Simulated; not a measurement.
**Geometry relaxation, with input and output: HfSiO₄ (part 1 of 3)**

- system: HfSiO₄ (36 atoms in the cell)
- method: DFT PBE, scalar-relativistic, plane waves, PAW, no spin polarisation

The structure derives from a Materials Project entry. It belongs to a series of runs on one base structure; here: the perfect supercell shaken and relaxed. Figures and captions count atoms from 1; the log counts them from 0 in places.

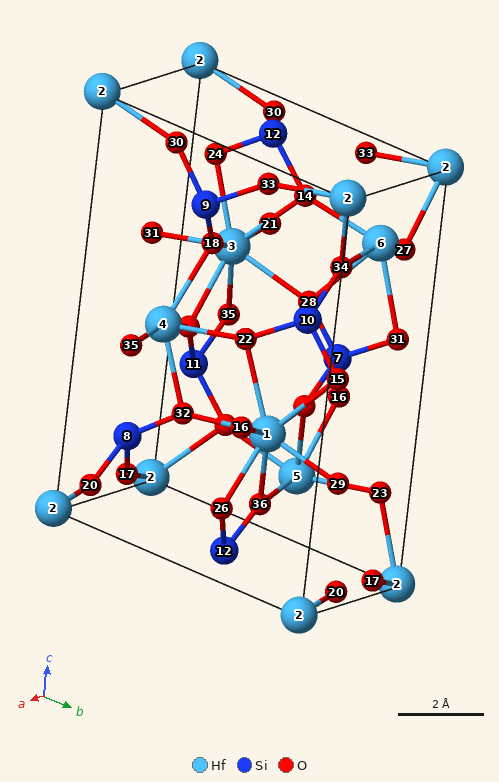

Figure 1. The structure as given in the input (ball-and-stick view of the cell of the calculation, seen slightly off an axis; atoms are numbered from 1 in the order of the input).

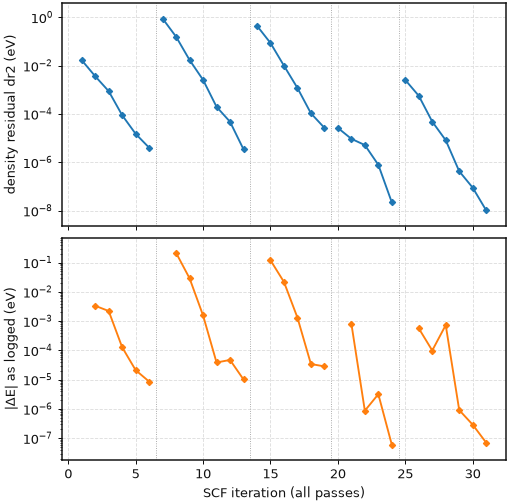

Figure 2. Convergence of the self-consistent field: density residual dr2 and size of the energy change against the SCF iteration. The dotted lines part the SCF passes of the relaxation: geometry steps, rejected trials and re-solves on a re-selected basis. The 5 passes take 5 to 7 iterations each, 31 in all.

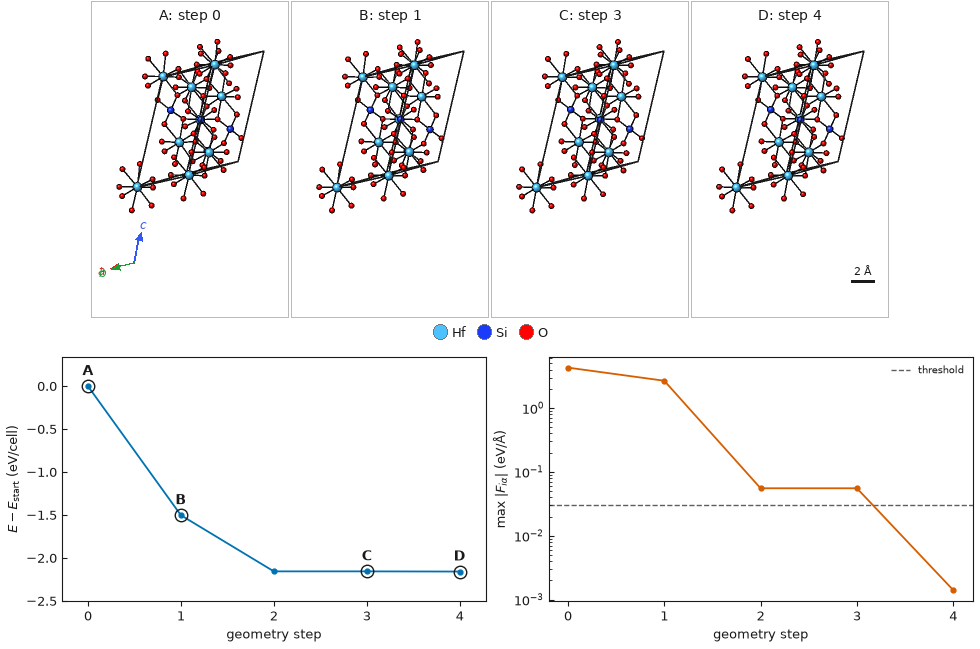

Figure 3. Frames of the relaxation (ball-and-stick view of the cell of the calculation, with bonded neighbours outside it, seen at an oblique angle) above the curves, on which the letters mark them (the first geometry is step 0 here and step 1 in the log).

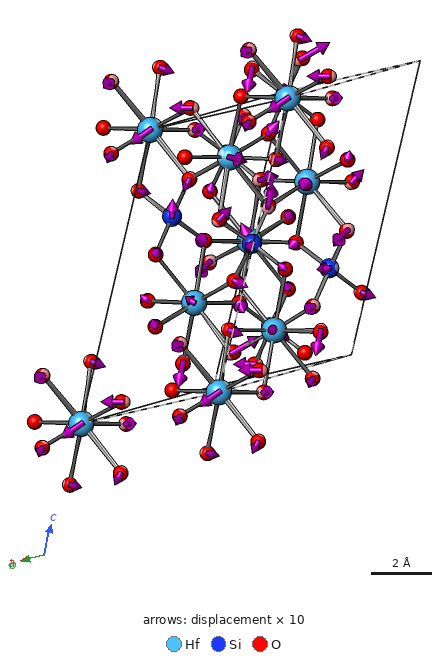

Figure 4. Start (faint) and end (solid) with the displacements as pink arrows, magnified 10 times (ball-and-stick view of the cell of the calculation, with bonded neighbours outside it, seen at an oblique angle). The largest move is that of O36, 0.12 Å. By element the largest moves are O 0.12 Å, Hf 0.10 Å, Si 0.10 Å. The lattice vectors keep their values. Among the contacts that change: Hf3–O28 2.305 → 2.138 Å, Hf5–O36 2.275 → 2.139 Å, Si7–O28 1.506 → 1.638 Å, Hf2–O33 2.014 → 2.139 Å. Among the angles that change: Hf5–O26–Si12 143.4° → 149.6°, Hf2–O20–Si8 143.8° → 149.6°, Hf3–O35–Hf4 117.0° → 111.3°. The space group (tolerance 0.01 Å) goes from P1 (No. 1) to I4_1/amd (No. 141). Over 4 geometry steps the energy falls by 2.157 eV per cell of the calculation. Largest force component: 4.3 eV/Å at the start, 0.0014 eV/Å at the end. (Atoms are counted from 1 in the order of the input.)

These pictures come from the run below.

Input file:
```yaml
crystal:
  lattice:
    - [-6.6449050321, 0.0, 0.0]
    - [0.0, -6.6449050321, 0.0]
    - [3.3224525161, 3.3224525161, 9.0224221621]
  atoms:
    - { symbol: Hf, position: [0.6608603081, 0.662221341, 0.3293132806] }
    - { symbol: Hf, position: [0.9947316059, -0.0109668803, 0.0032605977] }
    - { symbol: Hf, position: [0.3394438136, 0.323199523, 0.668443554] }
    - { symbol: Hf, position: [0.7465097023, 0.2411910488, 0.4910536473] }
    - { symbol: Hf, position: [0.0784540298, 0.5833015804, 0.1651520506] }
    - { symbol: Hf, position: [0.4222275088, 0.9275200846, 0.8367828585] }
    - { symbol: Si, position: [0.2468414786, 0.7491353494, 0.5023193912] }
    - { symbol: Si, position: [0.5902056461, 0.0957518035, 0.1740384278] }
    - { symbol: Si, position: [0.913106561, 0.4113634775, 0.8338029186] }
    - { symbol: Si, position: [0.8335076497, 0.8294674909, 0.6590053933] }
    - { symbol: Si, position: [0.158933031, 0.1626853618, 0.332119438] }
    - { symbol: Si, position: [0.5043812111, 0.4913527851, -0.0057108791] }
    - { symbol: O, position: [0.0994067903, 0.2914482509, 0.2142714337] }
    - { symbol: O, position: [0.4468123927, 0.6230756302, 0.874693966] }
    - { symbol: O, position: [0.777861498, 0.9530237757, 0.5436277338] }
    - { symbol: O, position: [0.0029177123, 0.6831829114, 0.3754617449] }
    - { symbol: O, position: [0.3397125096, 0.0194568645, 0.0451685809] }
    - { symbol: O, position: [0.6752071864, 0.3682025958, 0.7127375971] }
    - { symbol: O, position: [0.3843533551, 0.6922434601, 0.3830055708] }
    - { symbol: O, position: [0.6974344801, 0.0134871263, 0.0433896648] }
    - { symbol: O, position: [0.0436554357, 0.3528432054, 0.7085395348] }
    - { symbol: O, position: [0.7755046306, 0.5767844011, 0.54379106] }
    - { symbol: O, position: [0.1148580693, 0.9269297324, 0.215955144] }
    - { symbol: O, position: [0.4380862848, 0.253894501, 0.8797027705] }
    - { symbol: O, position: [0.4132496464, 0.2187390562, 0.4548672229] }
    - { symbol: O, position: [0.7522490237, 0.5522674796, 0.1291252155] }
    - { symbol: O, position: [0.0836986674, 0.898909564, 0.7892634746] }
    - { symbol: O, position: [0.3022482645, 0.6332458638, 0.6121240288] }
    - { symbol: O, position: [0.6450217516, 0.952634513, 0.2832523314] }
    - { symbol: O, position: [0.9747836232, 0.292719412, 0.9570048059] }
    - { symbol: O, position: [0.3140546253, 0.9983999138, 0.6162510976] }
    - { symbol: O, position: [0.6539795488, 0.3230924362, 0.2913028976] }
    - { symbol: O, position: [0.9781412464, 0.6689766321, 0.9544172352] }
    - { symbol: O, position: [0.7086397165, 0.8908445003, 0.7912167902] }
    - { symbol: O, position: [0.0311775008, 0.2293564078, 0.4583743972] }
    - { symbol: O, position: [0.3899688408, 0.5669637455, 0.1164627869] }
basis:
  ecutwfc: 420
  xc_grid: 2
kpoints:
  mp_grid: { grid: [2, 2, 2], shift: [0.0, 0.0, 0.0] }
hamiltonian:
  xc: pbe
scf:
  occupations: { method: gaussian, width: 0.02 }
output:
  forces: true
  stress: false
  eigenvalues: true
relax:
  adjacent_minimum: "off"
  f_tol: 0.03
  max_steps: 25
```

Run as:
```bash
dft run input.yaml --threads 8 --pin off --max-ram 16384MiB --backend cpu --events-out ev --progress --plain --runs-dir out
```

What the program printed:
```
Engine: dft, aarch64-unknown-linux-gnu
Pseudopotentials: kind: paw
Pseudopotential: Hf, paw, valence charge 26, recommended cutoff 420 eV (normal), Hf.paw
Pseudopotential: Si, paw, valence charge 4, recommended cutoff 420 eV (normal), Si.paw
Pseudopotential: O, paw, valence charge 6, recommended cutoff 420 eV (normal), O.paw
Functional definition: PBE
  parameter kappa = 0.804
  parameter beta = 0.06672455060314922
  exchange = pbe_x(kappa = kappa, mu = beta*pi^2/3)
  correlation = pbe_c(beta = beta)
Crystal: 36 atoms, lattice volume = 398.383 Å³
Basis set: ecut = 420 eV, 7671 PW (Γ), exchange–correlation on 90×90×144 points (8 copies of the dense FFT grid, shifted against one another)
Bands: 198, of which v1, the nominal top of the filled ones, is band 162 counted from 1 (161 counted from 0)
Symmetry: 1 space group operations
Space group: P1 (ITA 1), of the structure as read, at distance tolerance 7.4e-5 Å
k-points: 8
Non-local potential: Hf, projectors of the file, l = 0: 3, l = 1: 2, l = 2: 2, l = 3: 3
Non-local potential: Si, projectors of the file, l = 0: 2, l = 1: 2, l = 2: 2
Non-local potential: O, projectors of the file, l = 0: 2, l = 1: 2, l = 2: 1
PAW form: soft (Blöchl's): semilocal exchange-correlation on the pseudo side does not see the compensation charge
PAW one-centre angular grid: Hf, 590 points (default); XC on 64 Gauss nodes
PAW one-centre angular grid: Si, 110 points (default); XC on 64 Gauss nodes
PAW one-centre angular grid: O, 110 points (default); XC on 64 Gauss nodes
Initial density: superposition of atomic densities (neutral atoms: chi_scale 0, normalization atom), corrected by the library's trained network
Initial wavefunctions: pseudopotential atomic-orbital guess
Functional: x = pbe(κ = 0.804, μ = 0.2195149727645171), c = pbe(β = 0.06672455060314922)
SCF iter   1: F=—  HF=-111813.027661 eV  |F-HF|=—  |Δ(HF+E_count)|=         —  Δρ=2.25e-3  dr2=1.69e-2  ethr=1.77e-3  ⟨swp⟩=6.0  Hψ=6109  notcnv=0  defer=72
preconditioner: auto → Resta (q_TF=auto, 2.636 Å⁻¹)  ε∞=4.6  [insulator: Δε(μ)=4.981 eV  Ē_g=17.427 eV  σ=0.020 eV  W_gap=1.00  n_scr=118 (ndim 8)  ℏωp=32.9 eV  f_vac=0.050  D(μ)=0.00/eV (n_scr^D=0)  ε∞_Penn≈4.6]
SCF iter   2: F=—  HF=-111813.031005 eV  |F-HF|=—  |Δ(HF+E_count)|=   3.34e-3  Δρ=1.22e-3  dr2=3.66e-3  ethr=5.23e-6  ⟨swp⟩=2.0  Hψ=3036  notcnv=0  defer=234
SCF iter   3: F=—  HF=-111813.033222 eV  |F-HF|=—  |Δ(HF+E_count)|=   2.22e-3  Δρ=4.55e-4  dr2=8.84e-4  ethr=1.13e-6  ⟨swp⟩=2.0  Hψ=2491  notcnv=0  defer=234
SCF iter   4: F=—  HF=-111813.033350 eV  |F-HF|=—  |Δ(HF+E_count)|=   1.28e-4  Δρ=1.36e-4  dr2=8.90e-5  ethr=2.73e-7  ⟨swp⟩=2.0  Hψ=2419  notcnv=0  defer=234
iter 5 did not close the SCF: its close was put off for the readings that it lacked (scf_convergence_deferred on its scf_iter line)
SCF iter   5: F=-111813.033374 eV  HF=-111813.033371 eV  |F-HF|=2.38e-6  |Δ(HF+E_count)|=   2.12e-5  Δρ=5.82e-5  dr2=1.51e-5  ethr=2.75e-8  ⟨swp⟩=2.0  Hψ=2277  notcnv=0  defer=234
SCF iter   6: F=-111813.033375 eV  HF=-111813.033380 eV  |F-HF|=5.04e-6  |Δ(HF+E_count)|=   8.62e-6  Δρ=3.45e-5  dr2=4.03e-6  ethr=4.65e-9  ⟨swp⟩=9.0  Hψ=7240  notcnv=0
SCF 1 converged in 6 iterations: F = -111813.033375 eV  dr2 = 4.03e-6
  greatest PAW one-centre occupation: 0.999 electrons in one spin orbital (limit 2), on the Hf atom at site 3 (counted from 0), in its partial waves of l = 0
relax step   1: F+E_penalty+E_count = -111813.03337493 eV  Δ(F+E_penalty+E_count) = +0.000e0 eV  max|allowed force component| = 4.302e0 eV/Å  Δτ_max = 0.0000 Å  (6 SCF iters, dr2 threshold 2.25e-5 eV, accepted)
Initial density: handed on by an earlier stage of this run
Initial wavefunctions: those handed on with the density
iter 1 solved again at ethr=2.77e-4 eV; its pass at ethr=3.10e-3 eV (dr2=8.96e-1 eV) is discarded
SCF iter   1: F=—  HF=-111814.780099 eV  |F-HF|=—  |Δ(HF+E_count)|=         —  Δρ=1.84e-2  dr2=8.91e-1  ethr=2.77e-4  ⟨swp⟩=1.1  Hψ=5443  notcnv=0  defer=238
preconditioner: auto → Resta (q_TF=auto, 2.636 Å⁻¹)  ε∞=4.5  [insulator: Δε(μ)=5.285 eV  Ē_g=17.481 eV  σ=0.020 eV  W_gap=1.00  n_scr=118 (ndim 8)  ℏωp=32.9 eV  f_vac=0.054  D(μ)=0.00/eV (n_scr^D=0)  ε∞_Penn≈4.5]
SCF iter   2: F=—  HF=-111814.565724 eV  |F-HF|=—  |Δ(HF+E_count)|=   2.14e-1  Δρ=8.54e-3  dr2=1.58e-1  ethr=2.75e-4  ⟨swp⟩=3.0  Hψ=2668  notcnv=0  defer=238
SCF iter   3: F=—  HF=-111814.536755 eV  |F-HF|=—  |Δ(HF+E_count)|=   2.90e-2  Δρ=2.67e-3  dr2=1.72e-2  ethr=4.87e-5  ⟨swp⟩=3.2  Hψ=2699  notcnv=0  defer=238
SCF iter   4: F=—  HF=-111814.535187 eV  |F-HF|=—  |Δ(HF+E_count)|=   1.57e-3  Δρ=9.21e-4  dr2=2.59e-3  ethr=5.31e-6  ⟨swp⟩=2.0  Hψ=2513  notcnv=0  defer=238
SCF iter   5: F=—  HF=-111814.535148 eV  |F-HF|=—  |Δ(HF+E_count)|=   3.87e-5  Δρ=2.02e-4  dr2=1.99e-4  ethr=8.01e-7  ⟨swp⟩=2.0  Hψ=2309  notcnv=0  defer=238
SCF iter   6: F=—  HF=-111814.535195 eV  |F-HF|=—  |Δ(HF+E_count)|=   4.73e-5  Δρ=1.09e-4  dr2=4.78e-5  ethr=3.09e-8  ⟨swp⟩=10.5  Hψ=8287  notcnv=0
SCF iter   7: F=-111814.535186 eV  HF=-111814.535185 eV  |F-HF|=5.40e-7  |Δ(HF+E_count)|=   1.02e-5  Δρ=2.98e-5  dr2=3.46e-6  ethr=1.48e-8  ⟨swp⟩=6.0  Hψ=5657  notcnv=0
SCF 2 converged in 7 iterations: F = -111814.535186 eV  dr2 = 3.46e-6
  greatest PAW one-centre occupation: 0.999 electrons in one spin orbital (limit 2), on the Hf atom at site 4 (counted from 0), in its partial waves of l = 0
relax step   2: F+E_penalty+E_count = -111814.53518580 eV  Δ(F+E_penalty+E_count) = -1.502e0 eV  max|allowed force component| = 2.680e0 eV/Å  Δτ_max = 0.1367 Å  (7 SCF iters, dr2 threshold 1.00e-4 eV, accepted)
SCF iter   1: F=—  HF=-111815.331738 eV  |F-HF|=—  |Δ(HF+E_count)|=         —  Δρ=1.25e-2  dr2=4.49e-1  ethr=1.24e-3  ⟨swp⟩=4.0  Hψ=3368  notcnv=0  defer=239
preconditioner: auto → Resta (q_TF=auto, 2.636 Å⁻¹)  ε∞=4.5  [insulator: Δε(μ)=5.308 eV  Ē_g=17.497 eV  σ=0.020 eV  W_gap=1.00  n_scr=118 (ndim 8)  ℏωp=32.9 eV  f_vac=0.054  D(μ)=0.00/eV (n_scr^D=0)  ε∞_Penn≈4.5]
SCF iter   2: F=—  HF=-111815.211619 eV  |F-HF|=—  |Δ(HF+E_count)|=   1.20e-1  Δρ=5.67e-3  dr2=8.71e-2  ethr=1.39e-4  ⟨swp⟩=2.8  Hψ=3084  notcnv=0  defer=239
SCF iter   3: F=—  HF=-111815.189818 eV  |F-HF|=—  |Δ(HF+E_count)|=   2.18e-2  Δρ=1.94e-3  dr2=1.00e-2  ethr=2.69e-5  ⟨swp⟩=3.1  Hψ=2694  notcnv=0  defer=239
SCF iter   4: F=—  HF=-111815.188498 eV  |F-HF|=—  |Δ(HF+E_count)|=   1.32e-3  Δρ=5.76e-4  dr2=1.20e-3  ethr=3.09e-6  ⟨swp⟩=2.0  Hψ=2494  notcnv=0  defer=239
SCF iter   5: F=—  HF=-111815.188533 eV  |F-HF|=—  |Δ(HF+E_count)|=   3.43e-5  Δρ=1.41e-4  dr2=1.07e-4  ethr=3.69e-7  ⟨swp⟩=2.0  Hψ=2234  notcnv=0  defer=239
SCF iter   6: F=-111815.188523 eV  HF=-111815.188561 eV  |F-HF|=3.80e-5  |Δ(HF+E_count)|=   2.85e-5  Δρ=8.06e-5  dr2=2.68e-5  ethr=3.09e-8  ⟨swp⟩=11.0  Hψ=7771  notcnv=0
SCF 3 converged in 6 iterations: F = -111815.188523 eV  dr2 = 2.68e-5
  greatest PAW one-centre occupation: 0.999 electrons in one spin orbital (limit 2), on the Hf atom at site 2 (counted from 0), in its partial waves of l = 0
relax step   3: F+E_penalty+E_count = -111815.18852306 eV  Δ(F+E_penalty+E_count) = -6.533e-1 eV  max|allowed force component| = 5.552e-2 eV/Å  Δτ_max = 0.0794 Å  (6 SCF iters, dr2 threshold 1.00e-4 eV, accepted)
iter 1 solved again at ethr=8.22e-9 eV; its pass at ethr=3.10e-3 eV (dr2=2.66e-5 eV) is discarded
SCF iter   1: F=—  HF=-111815.189375 eV  |F-HF|=—  |Δ(HF+E_count)|=         —  Δρ=8.05e-5  dr2=2.66e-5  ethr=8.22e-9  ⟨swp⟩=1.0  Hψ=3712  notcnv=0
preconditioner: auto → Resta (q_TF=auto, 2.636 Å⁻¹)  ε∞=4.5  [insulator: Δε(μ)=5.314 eV  Ē_g=17.484 eV  σ=0.020 eV  W_gap=1.00  n_scr=118 (ndim 8)  ℏωp=32.9 eV  f_vac=0.054  D(μ)=0.00/eV (n_scr^D=0)  ε∞_Penn≈4.5]
SCF iter   2: F=—  HF=-111815.188551 eV  |F-HF|=—  |Δ(HF+E_count)|=   8.23e-4  Δρ=4.07e-5  dr2=9.40e-6  ethr=8.22e-9  ⟨swp⟩=2.0  Hψ=2638  notcnv=0
SCF iter   3: F=—  HF=-111815.188552 eV  |F-HF|=—  |Δ(HF+E_count)|=   8.73e-7  Δρ=2.86e-5  dr2=5.19e-6  ethr=2.90e-9  ⟨swp⟩=2.0  Hψ=2041  notcnv=0
SCF iter   4: F=—  HF=-111815.188555 eV  |F-HF|=—  |Δ(HF+E_count)|=   3.20e-6  Δρ=1.45e-5  dr2=7.90e-7  ethr=1.60e-9  ⟨swp⟩=2.0  Hψ=2448  notcnv=0
SCF iter   5: F=-111815.188555 eV  HF=-111815.188555 eV  |F-HF|=1.03e-8  |Δ(HF+E_count)|=   6.05e-8  Δρ=2.84e-6  dr2=2.21e-8  ethr=3.09e-11  ⟨swp⟩=4.2  Hψ=6287  notcnv=0
SCF 4 converged in 5 iterations: F = -111815.188555 eV  dr2 = 2.21e-8
relax step   4: F+E_penalty+E_count = -111815.18855524 eV  Δ(F+E_penalty+E_count) = -3.218e-5 eV  max|allowed force component| = 5.548e-2 eV/Å  Δτ_max = 0.0000 Å  (5 SCF iters, accepted)
```

Cost: the PBE relaxation behind this (36 atoms in its input) took 36 s (wall time) on 8 threads of Arm Neoverse V1, with a peak memory of 2.8 GiB. The host was shared, and the program was a development build.
